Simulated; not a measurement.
**What a change does: single-point calculation on TiSi**

System: TiSi (Cmmm, 2 atoms in the cell).
Method of run 1: DFT r2SCAN, scalar-relativistic, plane waves, PAW, no spin polarisation.

The structure derives from a Materials Project entry. Text and figures count atoms from 1; the logs count them from 0 in places.

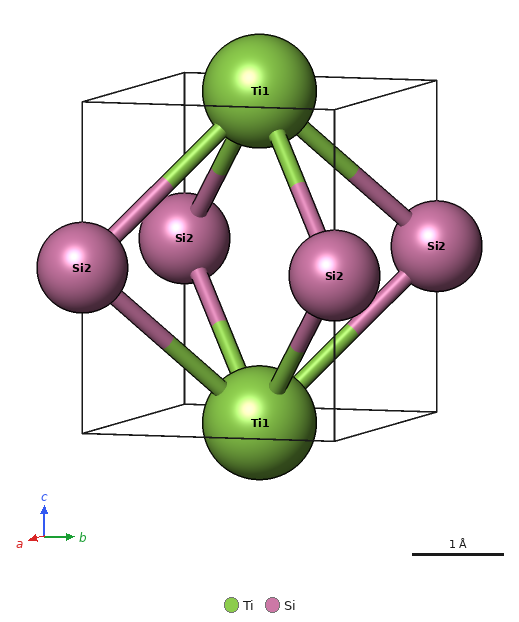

The input geometry (ball-and-stick view of the cell of the calculation, seen slightly off an axis; atoms are numbered from 1 in the order of the input). An atom can appear more than once, as a periodic image.

The input, run 1:
```yaml
crystal:
  lattice:
    - [1.87066334, -2.18115272, 0.0]
    - [1.87066334, 2.18115272, 0.0]
    - [0.0, 0.0, 3.68981598]
  atoms:
    - { symbol: Ti, position: [0.5, 0.5, 0.0] }
    - { symbol: Si, position: [0.0, 0.0, 0.5] }
basis:
  ecutwfc: 500
kpoints:
  mp_grid: { grid: [18, 18, 12] }
hamiltonian:
  xc: r2scan
scf:
  occupations: { method: gaussian, width: 0.15 }
output:
  forces: true
  stress: true
  eigenvalues: true
```

Command:
```bash
dft run input.yaml --threads 1 --pin off --max-ram 2560MiB --backend cpu --events-out ev --progress --plain --runs-dir out
```

Hardware: 1 thread of Intel Xeon @ 2.50GHz (Skylake/Cascade Lake), 192 GiB of memory available, shared host.

Output, shortened to warnings, some set-up lines, iterations and results (run 1):
```
Basis set: ecut = 500 eV, 765 PW (Γ), exchange–correlation on 96×96×108 points (64 copies of the dense FFT grid, shifted against one another)
Symmetry: 8 space group operations
k-points: 637 of 3888
Initial density: superposition of atomic densities (neutral atoms: chi_scale 0, normalization atom), corrected by the library's trained network
[...]
SCF iter   1: F=—  HF=-3144.435485 eV  |F-HF|=—  |Δ(HF+E_count)|=         —  Δρ=1.38e-2  dr2=5.78e-2  dr2_τ=1.94e-2  ethr=1.77e-3  ⟨swp⟩=5.0  Hψ=42681  notcnv=0
SCF iter   2: F=—  HF=-3144.468106 eV  |F-HF|=—  |Δ(HF+E_count)|=   3.26e-2  Δρ=4.18e-3  dr2=3.21e-3  dr2_τ=8.69e-4  ethr=3.61e-4  ⟨swp⟩=2.9  Hψ=19762  notcnv=0
SCF iter   3: F=—  HF=-3144.468871 eV  |F-HF|=—  |Δ(HF+E_count)|=   7.65e-4  Δρ=1.99e-3  dr2=6.34e-4  dr2_τ=5.18e-5  ethr=2.00e-5  ⟨swp⟩=1.8  Hψ=9679  notcnv=0
SCF iter   4: F=—  HF=-3144.469315 eV  |F-HF|=—  |Δ(HF+E_count)|=   4.43e-4  Δρ=5.67e-4  dr2=1.42e-4  dr2_τ=7.11e-6  ethr=3.96e-6  ⟨swp⟩=3.0  Hψ=12423  notcnv=0
SCF iter   5: F=—  HF=-3144.469297 eV  |F-HF|=—  |Δ(HF+E_count)|=   1.80e-5  Δρ=1.07e-4  dr2=1.61e-6  dr2_τ=1.54e-7  ethr=8.88e-7  ⟨swp⟩=2.2  Hψ=9526  notcnv=0
SCF iter   6: F=—  HF=-3144.469300 eV  |F-HF|=—  |Δ(HF+E_count)|=   3.06e-6  Δρ=1.38e-5  dr2=3.00e-8  dr2_τ=2.45e-9  ethr=6.25e-10  ⟨swp⟩=2.9  Hψ=29902  notcnv=0
SCF iter   7: F=-3144.469300 eV  HF=-3144.469300 eV  |F-HF|=1.06e-9  |Δ(HF+E_count)|=   1.05e-8  Δρ=3.42e-6  dr2=1.56e-9  dr2_τ=7.95e-11  ethr=1.88e-10  ⟨swp⟩=2.1  Hψ=23965  …
SCF 1 converged in 7 iterations: F = -3144.469300 eV  dr2 = 1.56e-9
SCF converged after 7 iterations
Free energy (F): -3144.469300 eV
Harris-Foulkes:  -3144.469300 eV  (|F-HF|=1.06e-9)
Internal energy: -3144.456426 eV  (E = F + TS)
E sigma→0 (E₀):  -3144.462863 eV
Entropy (-TS):   -0.012874 eV (-6.437 meV/atom)
Fermi energy:    12.918921 eV
--- Per-component energies (eV) ---
  E_band       = -150.340662
  E_kinetic    = 315.438444
  E_local      = -959.865090  (includes V_loc(G=0)·N_el)
  E_nonlocal   = 32.195297
  E_hartree    = 409.360745
  E_xc         = -145.881338
  E_vxc        = -184.981717  (∫ρ·V_xc dr)
  E_paw        = -1576.489269  (= ΣΔE_a)
  E_vpaw       = -183.148563  (= ΣTr[D̂ρ^β])
  E_aug_tail   = 0.000103  (compensation charges beyond the density's cutoff)
  E_vtau       = 11.298655  (kinetic-family band-sum trace: ∫τ·v_τ [+ j·A + Jᵃ·Aᵃ] dr)
  E_ewald      = -1218.885427
  E_core_change = -0.329890  (= ΣΔE_core)
  E_smearing   = -0.012874  (= −TS)
  E_closure    = -0.000000  (closes the sum)
  Σ components = -3144.469300   (vs F -3144.469300, Δ=0.00e0)
--- Forces (eV/Å), atoms counted from 1 ---
  atom   1  Ti     0.00000000     0.00000000     0.00000000
  atom   2  Si     0.00000000     0.00000000     0.00000000
  max |Σ_I F_I| component: 0.00e0 eV/Å
--- Stress (GPa, compression-positive) ---
       -7.253421       0.000000       0.000000
        0.000000      -5.177325       0.000000
        0.000000       0.000000      -0.072297
  P = ⅓ Tr σ = -4.1677 GPa (-41.677 kbar)
```

For run 2 the input was changed thus:
```diff
-    - [0.0, 0.0, 3.68981598]
+    - [0.0, 0.0, 3.91805202]
```

What does this change do to the results?

With the same functional and potentials, run 2 lies 39.2 meV per atom higher. The pressure goes from −4.17 to −11.74 GPa. The volume per atom goes from 15.06 to 15.99 Å³. The number of SCF iterations is the same. The plane waves at Γ go from 765 to 811.

Output, shortened to warnings, some set-up lines, iterations and results (run 2):
```
Basis set: ecut = 500 eV, 811 PW (Γ), exchange–correlation on 96×96×120 points (64 copies of the dense FFT grid, shifted against one another)
Symmetry: 8 space group operations
k-points: 637 of 3888
Initial density: superposition of atomic densities (neutral atoms: chi_scale 0, normalization atom), corrected by the library's trained network
[...]
SCF iter   1: F=—  HF=-3144.365286 eV  |F-HF|=—  |Δ(HF+E_count)|=         —  Δρ=1.48e-2  dr2=7.83e-2  dr2_τ=1.75e-2  ethr=1.77e-3  ⟨swp⟩=5.0  Hψ=42652  notcnv=0
SCF iter   2: F=—  HF=-3144.389433 eV  |F-HF|=—  |Δ(HF+E_count)|=   2.41e-2  Δρ=4.19e-3  dr2=3.24e-3  dr2_τ=1.21e-3  ethr=4.90e-4  ⟨swp⟩=3.0  Hψ=19632  notcnv=0
SCF iter   3: F=—  HF=-3144.390419 eV  |F-HF|=—  |Δ(HF+E_count)|=   9.86e-4  Δρ=2.01e-3  dr2=7.46e-4  dr2_τ=6.35e-5  ethr=2.03e-5  ⟨swp⟩=2.1  Hψ=10149  notcnv=0
SCF iter   4: F=—  HF=-3144.390964 eV  |F-HF|=—  |Δ(HF+E_count)|=   5.45e-4  Δρ=7.41e-4  dr2=2.97e-4  dr2_τ=1.26e-5  ethr=4.66e-6  ⟨swp⟩=2.8  Hψ=12528  notcnv=0
SCF iter   5: F=—  HF=-3144.390926 eV  |F-HF|=—  |Δ(HF+E_count)|=   3.78e-5  Δρ=1.28e-4  dr2=1.75e-6  dr2_τ=2.55e-7  ethr=1.85e-6  ⟨swp⟩=2.1  Hψ=9273  notcnv=0
SCF iter   6: F=—  HF=-3144.390929 eV  |F-HF|=—  |Δ(HF+E_count)|=   3.22e-6  Δρ=1.78e-5  dr2=4.58e-8  dr2_τ=2.89e-9  ethr=6.25e-10  ⟨swp⟩=2.9  Hψ=30516  notcnv=0
SCF iter   7: F=-3144.390929 eV  HF=-3144.390929 eV  |F-HF|=4.97e-10  |Δ(HF+E_count)|=   2.60e-8  Δρ=2.79e-6  dr2=1.29e-9  dr2_τ=6.29e-11  ethr=2.86e-10  ⟨swp⟩=2.0  Hψ=26108  …
SCF 1 converged in 7 iterations: F = -3144.390929 eV  dr2 = 1.29e-9
SCF converged after 7 iterations
Free energy (F): -3144.390929 eV
Harris-Foulkes:  -3144.390929 eV  (|F-HF|=4.97e-10)
Internal energy: -3144.378561 eV  (E = F + TS)
E sigma→0 (E₀):  -3144.384745 eV
Entropy (-TS):   -0.012368 eV (-6.184 meV/atom)
Fermi energy:    12.097208 eV
--- Per-component energies (eV) ---
  E_band       = -164.060112
  E_kinetic    = 312.615499
  E_local      = -1001.834245  (includes V_loc(G=0)·N_el)
  E_nonlocal   = 31.898374
  E_hartree    = 424.088241
  E_xc         = -144.765953
  E_vxc        = -183.393466  (∫ρ·V_xc dr)
  E_paw        = -1576.208486  (= ΣΔE_a)
  E_vpaw       = -182.765876  (= ΣTr[D̂ρ^β])
  E_aug_tail   = 0.000090  (compensation charges beyond the density's cutoff)
  E_vtau       = 11.242086  (kinetic-family band-sum trace: ∫τ·v_τ [+ j·A + Jᵃ·Aᵃ] dr)
  E_ewald      = -1189.842191
  E_core_change = -0.329890  (= ΣΔE_core)
  E_smearing   = -0.012368  (= −TS)
  E_closure    = -0.000000  (closes the sum)
  Σ components = -3144.390929   (vs F -3144.390929, Δ=0.00e0)
--- Forces (eV/Å), atoms counted from 1 ---
  atom   1  Ti     0.00000000     0.00000000     0.00000000
  atom   2  Si     0.00000000     0.00000000     0.00000000
  max |Σ_I F_I| component: 0.00e0 eV/Å
--- Stress (GPa, compression-positive) ---
      -11.976823       0.000000       0.000000
        0.000000     -10.409050       0.000000
        0.000000       0.000000     -12.825210
  P = ⅓ Tr σ = -11.7370 GPa (-117.370 kbar)
```

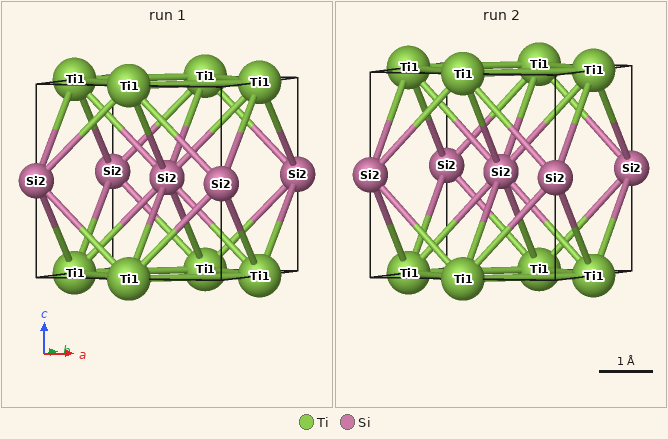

The two input geometries at one scale (ball-and-stick view of the cell 2 times as large as that of the calculation, set on its symmetry axes, seen at an oblique angle). No atom moves by more than 0.005 Å relative to the cell. The volume changes by +6.2 %, with a stays at 3.741 Å, b stays at 4.362 Å, c 3.690 → 3.918 Å (+6.2 %). Among the contacts that change: Ti1–Si2 2.627 → 2.709 Å.

The two runs side by side:

```tsv
quantity	run 1	run 2
outcome	converged	converged
free energy per atom (eV)	−1572.2346	−1572.1955
energy per atom, smearing taken to zero (eV)	−1572.2314	−1572.1924
gap on the mesh (eV)	0.00	0.00
pressure (GPa)	−4.17	−11.74
volume per atom (Å³)	15.06	15.99
largest force (eV/Å)	0.000	0.000
SCF iterations	7	7
irreducible k-points	637	637
plane waves at Γ	765	811
wall time (shared host)	47 s	40 s
```

For run 2: The cell is under a tension of 11.7 GPa at this level, so it is not at its equilibrium volume.
